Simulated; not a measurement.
# BeHBr (triplet): PBE, revPBE, r2SCAN, B97M-V, PBE0, B3LYP over vertical spin and charge gaps and displaced geometries, cc-pVDZ

How well do these functionals follow the top wave-function level for BeHBr (triplet) over vertical spin and charge gaps and displaced geometries?

Method: cc-pVDZ, all electrons in the functionals; program: unnamed code, Gaussian basis.

To be run: PBE, revPBE, r2SCAN, B97M-V, PBE0, B3LYP, at charge 0, triplet; charge 0, singlet; charge 0, quintet; charge 1, doublet; charge 1, quartet; displaced geometry v1; displaced geometry v2 (not every functional at every point).

44 further runs of the same task are left out: 17 for a known fault of the program, 10 that didn't finish, 17 set aside as unsound or not needed. Runs told in other sessions of the task aren't counted.

**1. The geometry**

The geometry is a PBE0/def2-TZVP stationary point (not a proven minimum). No spin-orbit coupling is included. The filled d shell of Br may be among the frozen orbitals whatever the setting's name suggests.

3 atoms, charge 0, spin multiplicity 3.

Atoms are counted from 1 here; the program's logs count them from 0.

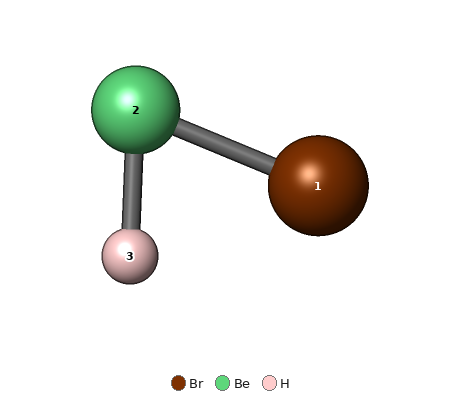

The structure; bromine brown, beryllium green, hydrogen pink; atoms are numbered from 1 in the order of the file.

No dispersion term is added; B97M-V holds VV10 nonlocal correlation. B3LYP takes the VWN-RPA correlation.

The geometry shown and the zero of energy belong to the point charge 0, triplet. The yardstick, UCCSDT(Q), and other wave-function levels (R restricted, U unrestricted, valence and pair active spaces) come from earlier runs.

**2. PBE, charge 0, triplet**

Contents of in.yaml:

```yaml
crystal:
  periodic: [false, false, false]
  atoms:
    - {symbol: Br, position_ang: [0.000000, 0.011131, 0.226374]}
    - {symbol: Be, position_ang: [0.000000, -0.239372, -1.841083]}
    - {symbol: H, position_ang: [0.000000, 1.257889, -1.484206]}
basis:
  gaussian: {orbitals: cc-pVDZ}
magnetization: {spin_polarized: true, initial_magnetization: 2}
hamiltonian: {xc: {name: PBE}}
output: {orbitals: {seedname: orbitals}}
```

On the command line:

```sh
$ dft run in.yaml --threads 1 --pin off --events-out ev --progress --plain --max-ram 2393MiB
```

What it wrote (excerpt; [...] marks lines left out):

```text
Functional definition: PBE
  name "PBE"
  cite "Perdew, Burke & Ernzerhof, Phys. Rev. Lett. 77, 3865 (1996) doi:10.1103/PhysRevLett.77.3865"
  parent pbe
[...]
556 factors; their error is unknown
[...]
mean field -70449.22324327 eV, -2588.9612019917 hartree, gradient 4.6e-6 eV, S^2 2.002317; 0 other end points of the search recorded, 0 dependent functions left out
reference -70449.22327487 eV, -2588.9612031527 hartree; 21, 19 occupied and 25, 27 virtual orbitals, 556 factors
Total energy: -70449.22327487 eV, -2588.9612031527 hartree
```

Wall time 0.85 s (1 thread of AMD EPYC 7B13, shared host).

From the report: ⟨S²⟩ of the determinant 2.002 (pure triplet: 2.00).

**3. PBE, charge 0, singlet**

in.yaml: that of step 2 with these lines changed.

```diff
@@ -8,3 +8,3 @@
   gaussian: {orbitals: cc-pVDZ}
-magnetization: {spin_polarized: true, initial_magnetization: 2}
+magnetization: {spin_polarized: true, initial_magnetization: 0}
 hamiltonian: {xc: {name: PBE}}
```

Launched as before.

What it wrote (excerpt; [...] marks lines left out):

```text
Functional definition: PBE
  name "PBE"
  cite "Perdew, Burke & Ernzerhof, Phys. Rev. Lett. 77, 3865 (1996) doi:10.1103/PhysRevLett.77.3865"
  parent pbe
[...]
556 factors; their error is unknown
[...]
mean field -70450.06287092 eV, -2588.9920577388 hartree, gradient 3.4e-5 eV, S^2 0.206477; 4 other end points of the search recorded, 0 dependent functions left out
reference -70450.06290060 eV, -2588.9920588292 hartree; 20, 20 occupied and 26, 26 virtual orbitals, 556 factors
Total energy: -70450.06290060 eV, -2588.9920588292 hartree
```

It took 2.3 s on 1 thread of AMD EPYC 7B13, shared host.

From the report: ⟨S²⟩ of the determinant 0.206 (pure singlet: 0.00).

From charge 0, triplet: -81.0 kJ/mol.

**4. PBE, charge 0, quintet**

in.yaml: that of step 3 with these lines changed.

```diff
@@ -8,3 +8,3 @@
   gaussian: {orbitals: cc-pVDZ}
-magnetization: {spin_polarized: true, initial_magnetization: 0}
+magnetization: {spin_polarized: true, initial_magnetization: 4}
 hamiltonian: {xc: {name: PBE}}
```

Launched as before.

What it wrote (excerpt; [...] marks lines left out):

```text
Functional definition: PBE
  name "PBE"
  cite "Perdew, Burke & Ernzerhof, Phys. Rev. Lett. 77, 3865 (1996) doi:10.1103/PhysRevLett.77.3865"
  parent pbe
[...]
556 factors; their error is unknown
[...]
mean field -70442.94112738 eV, -2588.7303384906 hartree, gradient 1.0e-5 eV, S^2 6.002364; 4 other end points of the search recorded, 0 dependent functions left out
reference -70442.94116101 eV, -2588.7303397265 hartree; 22, 18 occupied and 24, 28 virtual orbitals, 556 factors
Total energy: -70442.94116101 eV, -2588.7303397265 hartree
```

It took 1.8 s on 1 thread of AMD EPYC 7B13, shared host.

From the report: ⟨S²⟩ of the determinant 6.002 (pure quintet: 6.00).

From charge 0, triplet: +606.1 kJ/mol.

**5. PBE, charge 1, doublet**

in.yaml: that of step 4 with these lines changed.

```diff
@@ -8,3 +8,4 @@
   gaussian: {orbitals: cc-pVDZ}
-magnetization: {spin_polarized: true, initial_magnetization: 4}
+total_charge: 1
+magnetization: {spin_polarized: true, initial_magnetization: 1}
 hamiltonian: {xc: {name: PBE}}
```

Same command.

What it wrote (excerpt; [...] marks lines left out):

```text
Functional definition: PBE
  name "PBE"
  cite "Perdew, Burke & Ernzerhof, Phys. Rev. Lett. 77, 3865 (1996) doi:10.1103/PhysRevLett.77.3865"
  parent pbe
[...]
556 factors; their error is unknown
[...]
mean field -70441.54872021 eV, -2588.6791684711 hartree, gradient 1.8e-5 eV, S^2 0.751446; 0 other end points of the search recorded, 0 dependent functions left out
reference -70441.54875387 eV, -2588.6791697081 hartree; 20, 19 occupied and 26, 27 virtual orbitals, 556 factors
Total energy: -70441.54875387 eV, -2588.6791697081 hartree
```

Run time: 0.94 s. Hardware: 1 thread of AMD EPYC 7B13, shared host.

From the report: ⟨S²⟩ of the determinant 0.751 (pure doublet: 0.75).

From charge 0, triplet: +740.5 kJ/mol.

**6. PBE, charge 1, quartet**

in.yaml: that of step 5 with these lines changed.

```diff
@@ -9,3 +9,3 @@
 total_charge: 1
-magnetization: {spin_polarized: true, initial_magnetization: 1}
+magnetization: {spin_polarized: true, initial_magnetization: 3}
 hamiltonian: {xc: {name: PBE}}
```

Same command.

What it wrote (excerpt; [...] marks lines left out):

```text
Functional definition: PBE
  name "PBE"
  cite "Perdew, Burke & Ernzerhof, Phys. Rev. Lett. 77, 3865 (1996) doi:10.1103/PhysRevLett.77.3865"
  parent pbe
[...]
556 factors; their error is unknown
[...]
mean field -70437.53346823 eV, -2588.5316106826 hartree, gradient 1.3e-5 eV, S^2 3.752637; 4 other end points of the search recorded, 0 dependent functions left out
reference -70437.53350320 eV, -2588.5316119675 hartree; 21, 18 occupied and 25, 28 virtual orbitals, 556 factors
Total energy: -70437.53350320 eV, -2588.5316119675 hartree
```

It took 1.8 s on 1 thread of AMD EPYC 7B13, shared host.

From the report: ⟨S²⟩ of the determinant 3.753 (pure quartet: 3.75).

From charge 0, triplet: +1127.9 kJ/mol.

**7. PBE, displaced geometry v1**

Contents of in.yaml:

```yaml
crystal:
  periodic: [false, false, false]
  atoms:
    - {symbol: Br, position_ang: [-0.000445, 0.012265, 0.228094]}
    - {symbol: Be, position_ang: [-0.001278, -0.254381, -1.850516]}
    - {symbol: H, position_ang: [0.046686, 1.302190, -1.536252]}
basis:
  gaussian: {orbitals: cc-pVDZ}
magnetization: {spin_polarized: true, initial_magnetization: 2}
hamiltonian: {xc: {name: PBE}}
output: {orbitals: {seedname: orbitals}}
```

Launched as before.

What it wrote (excerpt; [...] marks lines left out):

```text
Functional definition: PBE
  name "PBE"
  cite "Perdew, Burke & Ernzerhof, Phys. Rev. Lett. 77, 3865 (1996) doi:10.1103/PhysRevLett.77.3865"
  parent pbe
[...]
556 factors; their error is unknown
[...]
mean field -70449.22190547 eV, -2588.9611528283 hartree, gradient 4.8e-6 eV, S^2 2.002498; 0 other end points of the search recorded, 0 dependent functions left out
reference -70449.22193712 eV, -2588.9611539915 hartree; 21, 19 occupied and 25, 27 virtual orbitals, 556 factors
Total energy: -70449.22193712 eV, -2588.9611539915 hartree
```

Wall time 0.78 s (1 thread of AMD EPYC 7B13, shared host).

From the report: ⟨S²⟩ of the determinant 2.002 (pure triplet: 2.00).

From charge 0, triplet: +0.1 kJ/mol.

**8. PBE, displaced geometry v2**

Contents of in.yaml:

```yaml
crystal:
  periodic: [false, false, false]
  atoms:
    - {symbol: Br, position_ang: [0.017513, 0.010561, 0.225174]}
    - {symbol: Be, position_ang: [-0.147361, -0.231568, -1.830690]}
    - {symbol: H, position_ang: [-0.070741, 1.233269, -1.481993]}
basis:
  gaussian: {orbitals: cc-pVDZ}
magnetization: {spin_polarized: true, initial_magnetization: 2}
hamiltonian: {xc: {name: PBE}}
output: {orbitals: {seedname: orbitals}}
```

Launched as before.

What it wrote (excerpt; [...] marks lines left out):

```text
Functional definition: PBE
  name "PBE"
  cite "Perdew, Burke & Ernzerhof, Phys. Rev. Lett. 77, 3865 (1996) doi:10.1103/PhysRevLett.77.3865"
  parent pbe
[...]
556 factors; their error is unknown
[...]
mean field -70449.21761711 eV, -2588.9609952339 hartree, gradient 4.2e-5 eV, S^2 2.002266; 0 other end points of the search recorded, 0 dependent functions left out
reference -70449.21764867 eV, -2588.9609963938 hartree; 21, 19 occupied and 25, 27 virtual orbitals, 556 factors
Total energy: -70449.21764867 eV, -2588.9609963938 hartree
```

Wall time 0.88 s (1 thread of AMD EPYC 7B13, shared host).

From the report: ⟨S²⟩ of the determinant 2.002 (pure triplet: 2.00).

From charge 0, triplet: +0.5 kJ/mol.

**9. revPBE, charge 0, triplet**

Contents of in.yaml:

```yaml
crystal:
  periodic: [false, false, false]
  atoms:
    - {symbol: Br, position_ang: [0.000000, 0.011131, 0.226374]}
    - {symbol: Be, position_ang: [0.000000, -0.239372, -1.841083]}
    - {symbol: H, position_ang: [0.000000, 1.257889, -1.484206]}
basis:
  gaussian: {orbitals: cc-pVDZ}
magnetization: {spin_polarized: true, initial_magnetization: 2}
hamiltonian: {xc: {name: revPBE}}
```

Same command.

What it wrote (excerpt; [...] marks lines left out):

```text
Functional definition: revPBE
  name "revPBE"
  cite "Zhang & Yang, Phys. Rev. Lett. 80, 890 (1998) doi:10.1103/PhysRevLett.80.890"
  cite "Perdew, Burke & Ernzerhof, Phys. Rev. Lett. 77, 3865 (1996) doi:10.1103/PhysRevLett.77.3865"
[...]
556 factors; their error is unknown
[...]
mean field -70454.67385682 eV, -2589.1615083451 hartree, gradient 5.0e-6 eV, S^2 2.002381; 0 other end points of the search recorded, 0 dependent functions left out
reference -70454.67389606 eV, -2589.1615097871 hartree; 21, 19 occupied and 25, 27 virtual orbitals, 556 factors
Total energy: -70454.67389606 eV, -2589.1615097871 hartree
```

It took 0.87 s on 1 thread of AMD EPYC 7B13, shared host.

From the report: ⟨S²⟩ of the determinant 2.002 (pure triplet: 2.00).

**10. revPBE, charge 0, singlet**

in.yaml: that of step 9 with these lines changed.

```diff
@@ -8,3 +8,3 @@
   gaussian: {orbitals: cc-pVDZ}
-magnetization: {spin_polarized: true, initial_magnetization: 2}
+magnetization: {spin_polarized: true, initial_magnetization: 0}
 hamiltonian: {xc: {name: revPBE}}
```

The command is unchanged.

What it wrote (excerpt; [...] marks lines left out):

```text
Functional definition: revPBE
  name "revPBE"
  cite "Zhang & Yang, Phys. Rev. Lett. 80, 890 (1998) doi:10.1103/PhysRevLett.80.890"
  cite "Perdew, Burke & Ernzerhof, Phys. Rev. Lett. 77, 3865 (1996) doi:10.1103/PhysRevLett.77.3865"
[...]
556 factors; their error is unknown
[...]
mean field -70455.49561108 eV, -2589.1917072571 hartree, gradient 1.7e-5 eV, S^2 0.234776; 3 other end points of the search recorded, 0 dependent functions left out
reference -70455.49564814 eV, -2589.1917086190 hartree; 20, 20 occupied and 26, 26 virtual orbitals, 556 factors
Total energy: -70455.49564814 eV, -2589.1917086190 hartree
```

It took 1.8 s on 1 thread of AMD EPYC 7B13, shared host.

From the report: ⟨S²⟩ of the determinant 0.235 (pure singlet: 0.00).

From charge 0, triplet: -79.3 kJ/mol.

**11. r2SCAN, charge 0, triplet**

in.yaml: that of step 10 with these lines changed.

```diff
@@ -8,3 +8,4 @@
   gaussian: {orbitals: cc-pVDZ}
-magnetization: {spin_polarized: true, initial_magnetization: 0}
-hamiltonian: {xc: {name: revPBE}}
+magnetization: {spin_polarized: true, initial_magnetization: 2}
+hamiltonian: {xc: {name: r2SCAN}}
+output: {forces: true}
```

Launched as before.

What it wrote:

```text
Functional definition: r2SCAN
  name "r2SCAN"
  cite "Furness, Kaplan, Ning, Perdew & Sun, J. Phys. Chem. Lett. 11, 8208 (2020) doi:10.1021/acs.jpclett.0c02405"
  cite "Furness, Kaplan, Ning, Perdew & Sun, J. Phys. Chem. Lett. 11, 9248 (2020) doi:10.1021/acs.jpclett.0c03077"
  parent r2scan
  parameter k0 = 0.174
  parameter k1 = 0.065
  parameter a1 = 4.9479
  exchange = r2scan_x(k0 = k0, k1 = k1, a1 = a1)
  correlation = r2scan_c
556 factors; their error is unknown
mean field evaluation 1: about -70459.7290 eV, gradient 5.4e0 eV
mean field evaluation 2: about -70459.7210 eV, gradient 7.1e0 eV
mean field evaluation 4: about -70460.1294 eV, gradient 6.6e-1 eV
mean field evaluation 8: about -70460.1083 eV, gradient 6.8e-2 eV
mean field evaluation 16: about -70460.1083 eV, gradient 7.8e-5 eV
mean field -70460.10832828 eV, -2589.3612214874 hartree, gradient 7.8e-5 eV, S^2 2.005024; 0 other end points of the search recorded, 0 dependent functions left out
the calculation of the forces begins
reference -70460.10834028 eV, -2589.3612219287 hartree; 21, 19 occupied and 25, 27 virtual orbitals, 556 factors
Total energy: -70460.10834028 eV, -2589.3612219287 hartree
Atom 0 at     0.000000     0.011131     0.226374 Å, force     0.000000    -0.052883     0.098490 eV/Å
Atom 1 at     0.000000    -0.239372    -1.841083 Å, force    -0.000000    -0.076658    -0.039867 eV/Å
Atom 2 at     0.000000     1.257889    -1.484206 Å, force    -0.000000     0.129541    -0.058622 eV/Å
Dipole moment:    -0.000000     0.156113     0.029909 e Å
```

It took 2.6 s on 1 thread of AMD EPYC 7B13, shared host.

From the report: ⟨S²⟩ of the determinant 2.005 (pure triplet: 2.00).

**12. r2SCAN, charge 0, singlet**

in.yaml: that of step 11 with these lines changed.

```diff
@@ -8,4 +8,3 @@
   gaussian: {orbitals: cc-pVDZ}
-magnetization: {spin_polarized: true, initial_magnetization: 2}
+magnetization: {spin_polarized: true, initial_magnetization: 0}
 hamiltonian: {xc: {name: r2SCAN}}
-output: {forces: true}
```

Launched as before.

What it wrote (excerpt; [...] marks lines left out):

```text
Functional definition: r2SCAN
  name "r2SCAN"
  cite "Furness, Kaplan, Ning, Perdew & Sun, J. Phys. Chem. Lett. 11, 8208 (2020) doi:10.1021/acs.jpclett.0c02405"
  cite "Furness, Kaplan, Ning, Perdew & Sun, J. Phys. Chem. Lett. 11, 9248 (2020) doi:10.1021/acs.jpclett.0c03077"
  parent r2scan
[...]
556 factors; their error is unknown
[...]
mean field -70460.81275190 eV, -2589.3871085780 hartree, gradient 6.3e-5 eV, S^2 0.403322; 2 other end points of the search recorded, 0 dependent functions left out
reference -70460.81276334 eV, -2589.3871089984 hartree; 20, 20 occupied and 26, 26 virtual orbitals, 556 factors
Total energy: -70460.81276334 eV, -2589.3871089984 hartree
```

Run time: 6 s. Hardware: 1 thread of AMD EPYC 7B13, shared host.

From the report: ⟨S²⟩ of the determinant 0.403 (pure singlet: 0.00).

From charge 0, triplet: -68.0 kJ/mol.

**13. r2SCAN, charge 0, quintet**

in.yaml: that of step 12 with these lines changed.

```diff
@@ -8,3 +8,3 @@
   gaussian: {orbitals: cc-pVDZ}
-magnetization: {spin_polarized: true, initial_magnetization: 0}
+magnetization: {spin_polarized: true, initial_magnetization: 4}
 hamiltonian: {xc: {name: r2SCAN}}
```

The command is unchanged.

What it wrote (excerpt; [...] marks lines left out):

```text
Functional definition: r2SCAN
  name "r2SCAN"
  cite "Furness, Kaplan, Ning, Perdew & Sun, J. Phys. Chem. Lett. 11, 8208 (2020) doi:10.1021/acs.jpclett.0c02405"
  cite "Furness, Kaplan, Ning, Perdew & Sun, J. Phys. Chem. Lett. 11, 9248 (2020) doi:10.1021/acs.jpclett.0c03077"
  parent r2scan
[...]
556 factors; their error is unknown
[...]
mean field -70453.85170234 eV, -2589.1312947251 hartree, gradient 2.0e-5 eV, S^2 6.005134; 4 other end points of the search recorded, 0 dependent functions left out
reference -70453.85171563 eV, -2589.1312952134 hartree; 22, 18 occupied and 24, 28 virtual orbitals, 556 factors
Total energy: -70453.85171563 eV, -2589.1312952134 hartree
```

Run time: 4.7 s. Hardware: 1 thread of AMD EPYC 7B13, shared host.

From the report: ⟨S²⟩ of the determinant 6.005 (pure quintet: 6.00).

From charge 0, triplet: +603.7 kJ/mol.

**14. r2SCAN, charge 1, doublet**

in.yaml: that of step 13 with these lines changed.

```diff
@@ -8,3 +8,5 @@
   gaussian: {orbitals: cc-pVDZ}
-magnetization: {spin_polarized: true, initial_magnetization: 4}
+total_charge: 1
+magnetization: {spin_polarized: true, initial_magnetization: 1}
 hamiltonian: {xc: {name: r2SCAN}}
+output: {forces: true}
```

The command is unchanged.

What it wrote:

```text
Functional definition: r2SCAN
  name "r2SCAN"
  cite "Furness, Kaplan, Ning, Perdew & Sun, J. Phys. Chem. Lett. 11, 8208 (2020) doi:10.1021/acs.jpclett.0c02405"
  cite "Furness, Kaplan, Ning, Perdew & Sun, J. Phys. Chem. Lett. 11, 9248 (2020) doi:10.1021/acs.jpclett.0c03077"
  parent r2scan
  parameter k0 = 0.174
  parameter k1 = 0.065
  parameter a1 = 4.9479
  exchange = r2scan_x(k0 = k0, k1 = k1, a1 = a1)
  correlation = r2scan_c
556 factors; their error is unknown
mean field evaluation 1: about -70449.0524 eV, gradient 2.1e1 eV
mean field evaluation 2: about -70429.4840 eV, gradient 5.6e1 eV
mean field evaluation 4: about -70452.2161 eV, gradient 3.5e0 eV
mean field evaluation 8: about -70452.2823 eV, gradient 1.1e-1 eV
mean field evaluation 16: about -70452.2824 eV, gradient 8.3e-5 eV
mean field -70452.28242242 eV, -2589.0736247517 hartree, gradient 8.3e-5 eV, S^2 0.753609; 0 other end points of the search recorded, 0 dependent functions left out
the calculation of the forces begins
reference -70452.28243510 eV, -2589.0736252175 hartree; 20, 19 occupied and 26, 27 virtual orbitals, 556 factors
Total energy: -70452.28243510 eV, -2589.0736252175 hartree
Atom 0 at     0.000000     0.011131     0.226374 Å, force    -0.000000    -0.386614    -1.351538 eV/Å
Atom 1 at     0.000000    -0.239372    -1.841083 Å, force     0.000000     0.936529     1.790344 eV/Å
Atom 2 at     0.000000     1.257889    -1.484206 Å, force    -0.000000    -0.549915    -0.438806 eV/Å
Dipole moment:    -0.000000    -0.320376    -1.567378 e Å
```

Wall time 2.5 s (1 thread of AMD EPYC 7B13, shared host).

From the report: ⟨S²⟩ of the determinant 0.754 (pure doublet: 0.75).

From charge 0, triplet: +755.1 kJ/mol.

**15. r2SCAN, charge 1, quartet**

in.yaml: that of step 14 with these lines changed.

```diff
@@ -9,4 +9,3 @@
 total_charge: 1
-magnetization: {spin_polarized: true, initial_magnetization: 1}
+magnetization: {spin_polarized: true, initial_magnetization: 3}
 hamiltonian: {xc: {name: r2SCAN}}
-output: {forces: true}
```

Launched as before.

What it wrote (excerpt; [...] marks lines left out):

```text
Functional definition: r2SCAN
  name "r2SCAN"
  cite "Furness, Kaplan, Ning, Perdew & Sun, J. Phys. Chem. Lett. 11, 8208 (2020) doi:10.1021/acs.jpclett.0c02405"
  cite "Furness, Kaplan, Ning, Perdew & Sun, J. Phys. Chem. Lett. 11, 9248 (2020) doi:10.1021/acs.jpclett.0c03077"
  parent r2scan
[...]
556 factors; their error is unknown
[...]
mean field -70448.38274118 eV, -2588.9303141095 hartree, gradient 5.2e-6 eV, S^2 3.755921; 4 other end points of the search recorded, 0 dependent functions left out
reference -70448.38275473 eV, -2588.9303146076 hartree; 21, 18 occupied and 25, 28 virtual orbitals, 556 factors
Total energy: -70448.38275473 eV, -2588.9303146076 hartree
```

It took 5.5 s on 1 thread of AMD EPYC 7B13, shared host.

From the report: ⟨S²⟩ of the determinant 3.756 (pure quartet: 3.75).

From charge 0, triplet: +1131.3 kJ/mol.

**16. r2SCAN, displaced geometry v1**

Contents of in.yaml:

```yaml
crystal:
  periodic: [false, false, false]
  atoms:
    - {symbol: Br, position_ang: [-0.000445, 0.012265, 0.228094]}
    - {symbol: Be, position_ang: [-0.001278, -0.254381, -1.850516]}
    - {symbol: H, position_ang: [0.046686, 1.302190, -1.536252]}
basis:
  gaussian: {orbitals: cc-pVDZ}
magnetization: {spin_polarized: true, initial_magnetization: 2}
hamiltonian: {xc: {name: r2SCAN}}
```

The command is unchanged.

What it wrote (excerpt; [...] marks lines left out):

```text
Functional definition: r2SCAN
  name "r2SCAN"
  cite "Furness, Kaplan, Ning, Perdew & Sun, J. Phys. Chem. Lett. 11, 8208 (2020) doi:10.1021/acs.jpclett.0c02405"
  cite "Furness, Kaplan, Ning, Perdew & Sun, J. Phys. Chem. Lett. 11, 9248 (2020) doi:10.1021/acs.jpclett.0c03077"
  parent r2scan
[...]
556 factors; their error is unknown
[...]
mean field -70460.10930109 eV, -2589.3612572375 hartree, gradient 7.9e-5 eV, S^2 2.005472; 0 other end points of the search recorded, 0 dependent functions left out
reference -70460.10931311 eV, -2589.3612576794 hartree; 21, 19 occupied and 25, 27 virtual orbitals, 556 factors
Total energy: -70460.10931311 eV, -2589.3612576794 hartree
```

Run time: 2.3 s. Hardware: 1 thread of AMD EPYC 7B13, shared host.

From the report: ⟨S²⟩ of the determinant 2.005 (pure triplet: 2.00).

From charge 0, triplet: -0.1 kJ/mol.

(Continued in part 2 of 3.)
